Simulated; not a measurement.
# ZnCdSe2: band edges against volume, part 2 of 4

Wanted: the band edges of ZnCdSe2 over a range of volumes. The cell was relaxed beforehand at this level; its volume lies 5.9 % under that of the starting entry.

DFT PBEsol, scalar-relativistic, plane waves, PAW.

So far, gap on the ground-state mesh (eV): step 2 (tight relaxation) 0.629.

**4. Band mesh and path, V/V0 1.06**

Transport needs the bands over the whole zone. They are solved at fixed density on 12×12×12 points, with empty bands.

input.yaml reads:

```yaml
crystal:
  lattice:
    - [2.1078602435, 1.216973679, 6.9261908956]
    - [-2.1078602435, 1.216973679, 6.9261908956]
    - [0.0, -2.433947358, 6.9261908956]
  atoms:
    - { symbol: Zn, position: [0.5001474175, 0.5001474175, 0.5001474175] }
    - { symbol: Cd, position: [0.9987635328, 0.9987635328, 0.9987635328] }
    - { symbol: Se, position: [0.8700206921, 0.8700206921, 0.8700206921] }
    - { symbol: Se, position: [0.3810683575, 0.3810683575, 0.3810683575] }
kpoints:
  mp_grid: { grid: [12, 12, 12] }
  band_path:
    path:
      - [[0.0, 0.0, 0.0], [-0.5, -0.5, -0.5], [-0.5, -0.18724841, -0.81275159]]
      - [[-0.18724841, 0.18724841, -0.5], [0.0, 0.0, -0.5], [0.0, 0.0, 0.0], [0.0, 0.34362421, -0.34362421]]
      - [[-0.34362421, 0.0, -0.65637579], [-0.5, 0.0, -0.5], [0.0, 0.0, 0.0]]
    npoints: 8
hamiltonian:
  xc: pbesol
scf:
  occupations: { method: gaussian, width: 0.01 }
  n_extra_bands: 10
output:
  eigenvalues: true
  boltztrap: { nscf_kmesh: [12, 12, 12] }
checkpoint:
  read: start.run
  write: ck
  compress: false
  write_wavefunctions: false
  write_every: 100000
```

Started as:

```console
dft run input.yaml --threads 4 --pin off --max-ram 8192MiB --backend cpu --events-out ev --progress --plain --runs-dir out
```

Numbers of over 12 decimals in the logs are rounded to 6 here.

Output:

```text
Warning: checkpoint.read: basis.xc_grid differs: saved 2, current 1 (points along each axis for each point of the dense box; where the key is left out runs that use forces, runs that use the stress, dielectric runs by a finite field, finite-displacement phonons, runs of phonons.displacement_patterns under a GGA or a meta-GGA, phonons by method: dfpt, dielectric runs by the response, runs on support functions, runs on [...]
[...]
Crystal: 4 atoms, lattice volume = 106.603 Å³
Basis set: ecut = 420 eV, 2105 PW (Γ), FFT grids on a1−a3, a2−a3, a3
Bands: 42, of which v1, the nominal top of the filled ones, is band 32 counted from 1 (31 counted from 0)
Symmetry: 6 space group operations
[...]
k-points: 189 of 1728 (time reversal used)
[...]
SCF iter   2: F=-22315.710062 eV  HF=-22315.710062 eV  |F-HF|=7.28e-12  |Δ(HF+E_count)|=   2.60e-8  Δρ=2.70e-7  dr2=4.23e-11  ethr=1.00e-12  ⟨swp⟩=5.3  Hψ=26485  notcnv=0
SCF 1 converged in 2 iterations: F = -22315.710062 eV  dr2 = 4.23e-11
[...]
NSCF: frozen V_eff on 59 k-points
[...]
SCF converged after 2 iterations
Free energy (F): -22315.710062 eV
[...]
Internal energy: -22315.710062 eV  (E = F + TS)
E sigma→0 (E₀):  -22315.710062 eV
Fermi energy:    6.714655 eV
[...]
--- Band table (eV; the first three rows and the last of 189) ---
  k-point 0: bands = [... 28 lower, 5.5877, 6.3145, 6.4621, 6.4621, 6.9671, 8.7704, 12.1168, 12.1215, ... 6 higher]
  k-point 1: bands = [... 28 lower, 5.5268, 5.8104, 6.2806, 6.3703, 7.6296, 9.1037, 11.9170, 12.2420, ... 6 higher]
  k-point 2: bands = [... 28 lower, 4.9759, 5.3699, 6.0879, 6.1340, 8.4413, 9.7487, 11.5605, 12.1117, ... 6 higher]
  k-point 188: bands = [... 28 lower, 5.7766, 5.7766, 6.2100, 6.2100, 8.3603, 9.0640, 11.6914, 12.4283, ... 6 higher]
```

The job ended after 22 s (4 threads of Intel Xeon Platinum 8559C (Emerald Rapids), shared host; peak memory 0.91 GiB; 86 s of CPU time).

Numbers from this step:

| Item | Value |
| --- | --- |
| free energy | -22315.7101 eV |

The electronic bands at the labelled points (eV, zero at the Fermi level of the run; v1 is the highest filled band, c1 the lowest empty one):

| point | v4 | v3 | v2 | v1 | c1 | c2 | c3 | c4 |
| --- | --- | --- | --- | --- | --- | --- | --- | --- |
| Γ | -1.13 | -0.40 | -0.25 | -0.25 | 0.25 | 2.06 | 5.40 | 5.41 |
| T | -0.94 | -0.94 | -0.51 | -0.51 | 1.65 | 2.35 | 4.98 | 5.71 |
| H2 | -2.91 | -2.64 | -1.78 | -1.65 | 3.40 | 3.59 | 4.94 | 5.42 |
| jump to H0 | -2.91 | -2.64 | -1.78 | -1.65 | 3.40 | 3.59 | 4.94 | 5.42 |
| L | -2.47 | -2.37 | -1.87 | -1.42 | 2.97 | 3.62 | 4.58 | 5.09 |
| Γ | -1.13 | -0.40 | -0.25 | -0.25 | 0.25 | 2.06 | 5.40 | 5.41 |
| S0 | -3.02 | -2.59 | -1.85 | -1.65 | 3.33 | 3.93 | 4.83 | 5.38 |
| jump to S2 | -3.02 | -2.59 | -1.85 | -1.65 | 3.33 | 3.93 | 4.83 | 5.38 |
| F | -2.21 | -2.19 | -1.09 | -0.98 | 1.91 | 2.71 | 3.17 | 5.98 |
| Γ | -1.13 | -0.40 | -0.25 | -0.25 | 0.25 | 2.06 | 5.40 | 5.41 |

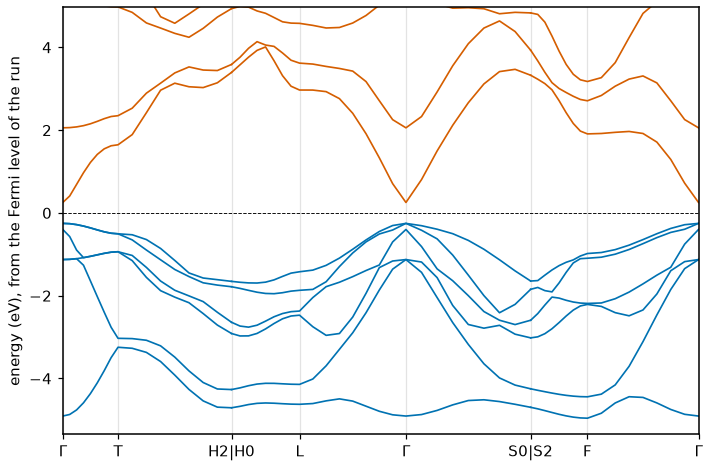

Electronic bands along the path; lines of filled and empty bands in two colours.

The path shows a direct gap of 0.51 eV (valence top at Γ, conduction bottom at Γ).

**5. Effective masses, V/V0 1.06**

The curvature is taken from levels at small steps around each extremum, in 13 directions and at two step lengths.

input.yaml, the sections that differ from step 4:

```yaml
kpoints:
  mp_grid: { grid: [12, 12, 12] }
output:
  eigenvalues: true
  eigenstates:
    kpoints:
      - [0.0, 0.0, 0.0]
      - [0.002683811, -0.002683811, 0.0]
      - [0.001549499, 0.001549499, -0.003098998]
      - [0.0088187, 0.0088187, 0.0088187]
      - [0.002993402, -0.00080208, -0.002191323]
      - [0.00080208, -0.002993402, 0.002191323]
      - [0.008133504, 0.004338022, 0.006235763]
      - [-0.004338022, -0.008133504, -0.006235763]
      [... 98 more points cut here ...]
# crystal, hamiltonian, scf, checkpoint: as in step 4
```

Output:

```text
[...]
Crystal: 4 atoms, lattice volume = 106.603 Å³
Basis set: ecut = 420 eV, 2105 PW (Γ), FFT grids on a1−a3, a2−a3, a3
Bands: 42, of which v1, the nominal top of the filled ones, is band 32 counted from 1 (31 counted from 0)
Symmetry: 6 space group operations
[...]
k-points: 189 of 1728 (time reversal used)
[...]
SCF iter   2: F=-22315.710062 eV  HF=-22315.710062 eV  |F-HF|=7.28e-12  |Δ(HF+E_count)|=   2.60e-8  Δρ=2.70e-7  dr2=4.23e-11  ethr=1.00e-12  ⟨swp⟩=5.3  Hψ=26485  notcnv=0
SCF 1 converged in 2 iterations: F = -22315.710062 eV  dr2 = 4.23e-11
[...]
SCF converged after 2 iterations
Free energy (F): -22315.710062 eV
[...]
Internal energy: -22315.710062 eV  (E = F + TS)
E sigma→0 (E₀):  -22315.710062 eV
Fermi energy:    6.714655 eV
[...]
--- Band table (eV; the first three rows and the last of 189) ---
  k-point 0: bands = [... 28 lower, 5.5877, 6.3145, 6.4621, 6.4621, 6.9671, 8.7704, 12.1168, 12.1215, ... 6 higher]
  k-point 1: bands = [... 28 lower, 5.5268, 5.8104, 6.2806, 6.3703, 7.6296, 9.1037, 11.9170, 12.2420, ... 6 higher]
  k-point 2: bands = [... 28 lower, 4.9759, 5.3699, 6.0879, 6.1340, 8.4413, 9.7487, 11.5605, 12.1117, ... 6 higher]
  k-point 188: bands = [... 28 lower, 5.7766, 5.7766, 6.2100, 6.2100, 8.3603, 9.0640, 11.6914, 12.4283, ... 6 higher]
```

It took 18 s on 4 threads; peak memory 0.92 GiB.

This step gave:

```yaml
gap: 0.505 eV
least_direct_gap_at_the_extrema: 0.505 eV
```

Principal masses from central differences at 0.008 and 0.03 1/Å; none where several bands meet, where no mass tensor could be fitted or where the gap at the point is too small for a parabola. Band extrema:

| band | point | k1 | k2 | k3 | valleys in the zone | degeneracy | E - E_VBM (eV) | direct gap there (eV) | m1 (m_e) | m2 (m_e) | m3 (m_e) | DOS mass of one valley (m_e) | conductivity mass (m_e) | non-parabolicity (1/eV) |
| --- | --- | --- | --- | --- | --- | --- | --- | --- | --- | --- | --- | --- | --- | --- |
| conduction | Γ | 0 | 0 | 0 | 1 | 1 | 0.505 | 0.505 | 0.0531 | 0.0531 | 0.0624 | 0.056 | 0.0559 | 1.7 |
| valence | Γ | 0 | 0 | 0 | 1 | 2 | 0 | 0.505 | - | - | - | - | - | - |

Cartesian directions of the cell. Directional masses, by row:

| band | point | branch from the edge | offset from the edge (eV) | m along 100 (m_e) | m along 010 (m_e) | m along 001 (m_e) | m along 110 (m_e) | m along 101 (m_e) | m along 011 (m_e) | m along 111 (m_e) |
| --- | --- | --- | --- | --- | --- | --- | --- | --- | --- | --- |
| conduction | Γ | 1 | 0 | 0.0531 | 0.0531 | 0.0624 | 0.0531 | 0.0574 | 0.0574 | 0.0559 |
| valence | Γ | 1 | 0 | 0.982 | 0.98 | 1.57 | 0.981 | 1.25 | 3.05 | 0.822 |
| valence | Γ | 2 | 0 | 0.053 | 0.053 | 1.57 | 0.053 | 0.103 | 0.0986 | 0.0807 |

The band alignment (eV, zero at the valence-band maximum):

|  | energy (eV) |
| --- | --- |
| conduction Γ | 0.51 |
| valence Γ | 0.00 |
| valence Γ | 0.00 |

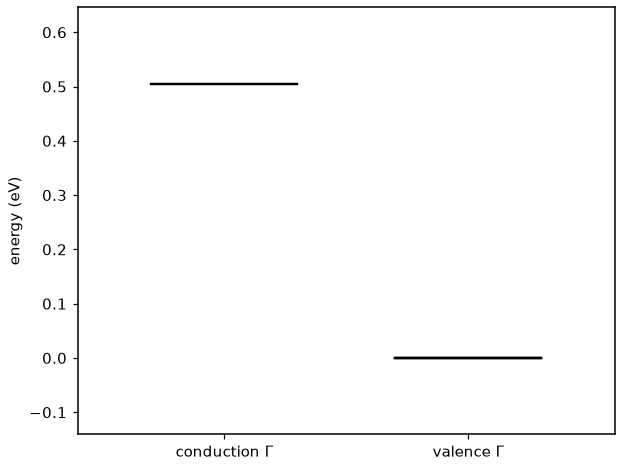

Band alignment.

At V/V0 = 1.06 the gap is 0.51 eV, from Γ to Γ.

**6. Another volume, V/V0 1.03**

The next volume of the series.

The cell differs from the one that the last finished run ended in (a 7.341 → 7.287 Å, b 7.341 → 7.287 Å, c 7.341 → 7.287 Å).

input.yaml reads:

```yaml
crystal:
  lattice:
    - [2.0850969776, 1.2038313013, 6.8779169014]
    - [-2.0850969776, 1.2038313013, 6.8779169014]
    - [0.0, -2.4076626026, 6.8779169014]
  atoms:
    - { symbol: Zn, position: [0.5005948249, 0.5005948249, 0.5005948249] }
    - { symbol: Cd, position: [0.9981002981, 0.9981002981, 0.9981002981] }
    - { symbol: Se, position: [0.8697771916, 0.8697771916, 0.8697771916] }
    - { symbol: Se, position: [0.3815276853, 0.3815276853, 0.3815276853] }
kpoints:
  mp_grid: { grid: [12, 12, 12] }
hamiltonian:
  xc: pbesol
scf:
  occupations: { method: gaussian, width: 0.02 }
output:
  forces: true
  stress: true
  eigenvalues: true
relax:
  adjacent_minimum: "off"
  f_tol: 0.001
  max_steps: 60
  cell: { stress_tol: 0.02, fix: [volume] }
```

Output:

```text
[...]
Crystal: 4 atoms, lattice volume = 103.586 Å³
Basis set: ecut = 420 eV, 1991 PW (Γ), FFT grids on a1−a3, a2−a3, a3, exchange–correlation on 60×60×100 points (8 copies of the dense FFT grid, shifted against one another)
Bands: 39, of which v1, the nominal top of the filled ones, is band 32 counted from 1 (31 counted from 0)
Symmetry: 6 space group operations
[...]
--- Relaxed structure (5 steps of the walk, 5 accepted, 1 SCFs on fresh bases) ---
[...]
cell:  # Å, volume = 103.5858 Å³
    - [2.086516, 1.204651, 6.868565]
    - [-2.086516, 1.204651, 6.868565]
    - [0, -2.409301, 6.868565]
  atoms:
    - { symbol: Zn, position: [0.500368, 0.500368, 0.500368] }
    - { symbol: Cd, position: [0.998447, 0.998447, 0.998447] }
    - { symbol: Se, position: [0.869901, 0.869901, 0.869901] }
    - { symbol: Se, position: [0.381284, 0.381284, 0.381284] }
[key lines of the parts left out:]
SCF converged after 4 iterations
Free energy (F): -22315.752332 eV
Fermi energy:    7.146112 eV
P = ⅓ Tr σ = -1.5654 GPa (-15.654 kbar)
```

Wall time 74 s (4 threads); peak memory 0.94 GiB.

Relaxation path:

| step | energy less that of the first step (eV) | largest force component (eV/Å) | pressure (GPa) | volume (Å³) |
| --- | --- | --- | --- | --- |
| 1 | 0.0000 | 0.0387 | -1.60 | 103.59 |
| 2 | -0.0003 | 0.0179 | -1.56 | 103.59 |
| 3 | -0.0004 | 0.0041 | -1.57 | 103.59 |
| 4 | -0.0004 | 0.0015 | -1.57 | 103.59 |
| 5 | -0.0004 | 0.0004 | -1.57 | 103.59 |
| 6* | -0.0004 | 0.0004 | -1.57 | 103.59 |

Relaxation steps marked * repeat the geometry before them on a plane-wave basis chosen anew for their cell, so energy and pressure can jump there.

The run keeps the 6 symmetry operations that it works with, so distortions that break them were not tested.

| conventional cell, symmetrised | before | after | change |
| --- | --- | --- | --- |
| a (Å) | 4.170 | 4.173 | +0.1 % |
| b (Å) | 4.170 | 4.173 | +0.1 % |
| c (Å) | 20.634 | 20.606 | -0.1 % |
| volume (Å³/atom) | 25.90 | 25.90 | -0.0 % |

The relaxed structure:

```xyz
4
Lattice="2.0865 1.2047 6.8686 -2.0865 1.2047 6.8686 0.0000 -2.4093 6.8686" Properties=species:S:1:pos:R:3 pbc="T T T"
Zn    0.0000    0.0000   10.3104
Cd    0.0000    0.0000   20.5737
Se    0.0000    0.0000   17.9249
Se    0.0000    0.0000    7.8566
```

The cell shrank by 0.0 % in volume. First to last step the energy falls by 0.000 eV, across changes of basis; the largest move, 0.007 Å, is that of Cd2.

**7. Band mesh and path, V/V0 1.03**

input.yaml reads:

```yaml
crystal:
  lattice:
    - [2.0865159673, 1.2046505554, 6.8685650684]
    - [-2.0865159673, 1.2046505554, 6.8685650684]
    - [0.0, -2.4093011108, 6.8685650684]
  atoms:
    - { symbol: Zn, position: [0.5003684342, 0.5003684342, 0.5003684342] }
    - { symbol: Cd, position: [0.998446553, 0.998446553, 0.998446553] }
    - { symbol: Se, position: [0.8699011168, 0.8699011168, 0.8699011168] }
    - { symbol: Se, position: [0.3812838959, 0.3812838959, 0.3812838959] }
kpoints:
  mp_grid: { grid: [12, 12, 12] }
  band_path:
    path:
      - [[0.0, 0.0, 0.0], [-0.5, -0.5, -0.5], [-0.5, -0.18717351, -0.81282649]]
      - [[-0.18717351, 0.18717351, -0.5], [0.0, 0.0, -0.5], [0.0, 0.0, 0.0], [0.0, 0.34358676, -0.34358676]]
      - [[-0.34358676, 0.0, -0.65641324], [-0.5, 0.0, -0.5], [0.0, 0.0, 0.0]]
    npoints: 8
hamiltonian:
  xc: pbesol
scf:
  occupations: { method: gaussian, width: 0.01 }
  n_extra_bands: 10
output:
  eigenvalues: true
  boltztrap: { nscf_kmesh: [12, 12, 12] }
checkpoint:
  read: start.run
  write: ck
  compress: false
  write_wavefunctions: false
  write_every: 100000
```

Output:

```text
[...]
Crystal: 4 atoms, lattice volume = 103.586 Å³
Basis set: ecut = 420 eV, 1973 PW (Γ), FFT grids on a1−a3, a2−a3, a3
Bands: 42, of which v1, the nominal top of the filled ones, is band 32 counted from 1 (31 counted from 0)
Symmetry: 6 space group operations
[...]
k-points: 189 of 1728 (time reversal used)
[...]
--- Band table (eV; the first three rows and the last of 189) ---
  k-point 0: bands = [... 28 lower, 5.9310, 6.6941, 6.8630, 6.8630, 7.4288, 9.2157, 12.4964, 12.5051, ... 6 higher]
  k-point 1: bands = [... 28 lower, 5.8662, 6.2110, 6.6613, 6.7665, 8.0853, 9.5570, 12.2982, 12.6292, ... 6 higher]
  k-point 2: bands = [... 28 lower, 5.3508, 5.6995, 6.4610, 6.5188, 8.9054, 10.2105, 11.9453, 12.5040, ... 6 higher]
  k-point 188: bands = [... 28 lower, 6.1223, 6.1223, 6.6040, 6.6040, 8.7975, 9.5424, 12.0963, 12.8127, ... 6 higher]
[key lines of the parts left out:]
SCF converged after 2 iterations
Free energy (F): -22315.752362 eV
Fermi energy:    7.145933 eV
```

Wall time 22 s (4 threads); peak memory 0.9 GiB; 84 s of CPU time.

**8. Curvature at the band edges, V/V0 1.03**

input.yaml, the sections that differ from step 7:

```yaml
kpoints:
  mp_grid: { grid: [12, 12, 12] }
output:
  eigenvalues: true
  eigenstates:
    kpoints:
      - [0.0, 0.0, 0.0]
      - [0.002656635, -0.002656635, 0.0]
      - [0.001533809, 0.001533809, -0.003067617]
      - [0.008745329, 0.008745329, 0.008745329]
      - [0.002963091, -0.000793958, -0.002169133]
      - [0.000793958, -0.002963091, 0.002169133]
      - [0.008062406, 0.004305357, 0.006183881]
      - [-0.004305357, -0.008062406, -0.006183881]
      [... 98 more points cut here ...]
# crystal, hamiltonian, scf, checkpoint: as in step 7
```

Output:

```text
[...]
Crystal: 4 atoms, lattice volume = 103.586 Å³
Basis set: ecut = 420 eV, 1973 PW (Γ), FFT grids on a1−a3, a2−a3, a3
Bands: 42, of which v1, the nominal top of the filled ones, is band 32 counted from 1 (31 counted from 0)
Symmetry: 6 space group operations
[...]
k-points: 189 of 1728 (time reversal used)
[...]
--- Band table (eV; the first three rows and the last of 189) ---
  k-point 0: bands = [... 28 lower, 5.9310, 6.6941, 6.8630, 6.8630, 7.4288, 9.2157, 12.4964, 12.5051, ... 6 higher]
  k-point 1: bands = [... 28 lower, 5.8662, 6.2110, 6.6613, 6.7665, 8.0853, 9.5570, 12.2982, 12.6292, ... 6 higher]
  k-point 2: bands = [... 28 lower, 5.3508, 5.6995, 6.4610, 6.5188, 8.9054, 10.2105, 11.9453, 12.5040, ... 6 higher]
  k-point 188: bands = [... 28 lower, 6.1223, 6.1223, 6.6040, 6.6040, 8.7975, 9.5424, 12.0963, 12.8127, ... 6 higher]
[key lines of the parts left out:]
SCF converged after 2 iterations
Free energy (F): -22315.752362 eV
Fermi energy:    7.145933 eV
```

Run time: 16 s. Hardware: 4 threads; peak memory 0.91 GiB.

Principal masses from central differences at 0.008 and 0.03 1/Å; none where several bands meet, where no mass tensor could be fitted or where the gap at the point is too small for a parabola. Band extrema:

| band | point | k1 | k2 | k3 | valleys in the zone | degeneracy | E - E_VBM (eV) | direct gap there (eV) | m1 (m_e) | m2 (m_e) | m3 (m_e) | DOS mass of one valley (m_e) | conductivity mass (m_e) | non-parabolicity (1/eV) |
| --- | --- | --- | --- | --- | --- | --- | --- | --- | --- | --- | --- | --- | --- | --- |
| conduction | Γ | 0 | 0 | 0 | 1 | 1 | 0.5658 | 0.5658 | 0.0583 | 0.0583 | 0.0682 | 0.0614 | 0.0613 | 1.5 |
| valence | Γ | 0 | 0 | 0 | 1 | 2 | 0 | 0.5658 | - | - | - | - | - | - |

At V/V0 = 1.03 the gap is 0.57 eV, from Γ to Γ, against 0.51 eV (Γ to Γ) at 1.06.

**9. Another volume, V/V0 0.97**

The next volume of the series.

The cell differs from the one that the last finished run ended in (a 7.279 → 7.143 Å, b 7.279 → 7.143 Å, c 7.279 → 7.143 Å).

input.yaml reads:

```yaml
crystal:
  lattice:
    - [2.0437970217, 1.1799867606, 6.7416845498]
    - [-2.0437970217, 1.1799867606, 6.7416845498]
    - [0.0, -2.3599735213, 6.7416845498]
  atoms:
    - { symbol: Zn, position: [0.5005948249, 0.5005948249, 0.5005948249] }
    - { symbol: Cd, position: [0.9981002981, 0.9981002981, 0.9981002981] }
    - { symbol: Se, position: [0.8697771916, 0.8697771916, 0.8697771916] }
    - { symbol: Se, position: [0.3815276853, 0.3815276853, 0.3815276853] }
kpoints:
  mp_grid: { grid: [12, 12, 12] }
hamiltonian:
  xc: pbesol
scf:
  occupations: { method: gaussian, width: 0.02 }
output:
  forces: true
  stress: true
  eigenvalues: true
relax:
  adjacent_minimum: "off"
  f_tol: 0.001
  max_steps: 60
  cell: { stress_tol: 0.02, fix: [volume] }
```

Output:

```text
[...]
Crystal: 4 atoms, lattice volume = 97.552 Å³
Basis set: ecut = 420 eV, 1901 PW (Γ), FFT grids on a1−a3, a2−a3, a3, exchange–correlation on 60×60×96 points (8 copies of the dense FFT grid, shifted against one another)
Bands: 39, of which v1, the nominal top of the filled ones, is band 32 counted from 1 (31 counted from 0)
Symmetry: 6 space group operations
[...]
cell:  # Å, volume = 97.5516 Å³
    - [2.042146, 1.179034, 6.752589]
    - [-2.042146, 1.179034, 6.752589]
    - [2.7229346985990067e-19, -2.358067, 6.752589]
  atoms:
    - { symbol: Zn, position: [0.500812, 0.500812, 0.500812] }
    - { symbol: Cd, position: [0.997727, 0.997727, 0.997727] }
    - { symbol: Se, position: [0.869657, 0.869657, 0.869657] }
    - { symbol: Se, position: [0.381804, 0.381804, 0.381804] }
[key lines of the parts left out:]
SCF converged after 5 iterations
Free energy (F): -22315.750531 eV
Fermi energy:    8.093913 eV
P = ⅓ Tr σ = 1.8495 GPa (18.495 kbar)
```

Wall time 61 s (4 threads); peak memory 0.94 GiB; 3.9 min of CPU time.

Relaxation path:

| step | energy less that of the first step (eV) | largest force component (eV/Å) | pressure (GPa) | volume (Å³) |
| --- | --- | --- | --- | --- |
| 1 | 0.0000 | 0.0435 | 1.90 | 97.55 |
| 2 | -0.0004 | 0.0126 | 1.85 | 97.55 |
| 3 | -0.0004 | 0.0021 | 1.85 | 97.55 |
| 4 | -0.0004 | 0.0003 | 1.85 | 97.55 |
| 5* | -0.0004 | 0.0003 | 1.85 | 97.55 |

Relaxation steps marked * repeat the geometry before them on a plane-wave basis chosen anew for their cell, so energy and pressure can jump there.

Forces are held to the 6 operations that the run works with; a distortion that breaks them can't arise in this run.

| conventional cell, symmetrised | before | after | change |
| --- | --- | --- | --- |
| a (Å) | 4.088 | 4.084 | -0.1 % |
| b (Å) | 4.088 | 4.084 | -0.1 % |
| c (Å) | 20.225 | 20.258 | +0.2 % |
| volume (Å³/atom) | 24.39 | 24.39 | -0.0 % |

(Part 2 of 4 ends here.)

[Launcher and loader lines and one remark on files are left out of these logs.]

[Logs are printed without paths, hosts, clocks, repeated set-up lines and the standing remarks that a program may print on its own settings, such as how far it seeks lower states.]

[Hosts, paths, dates, database ids (printed as entryN), source tags and the programs' standing remarks are cut or masked in the printed files.]
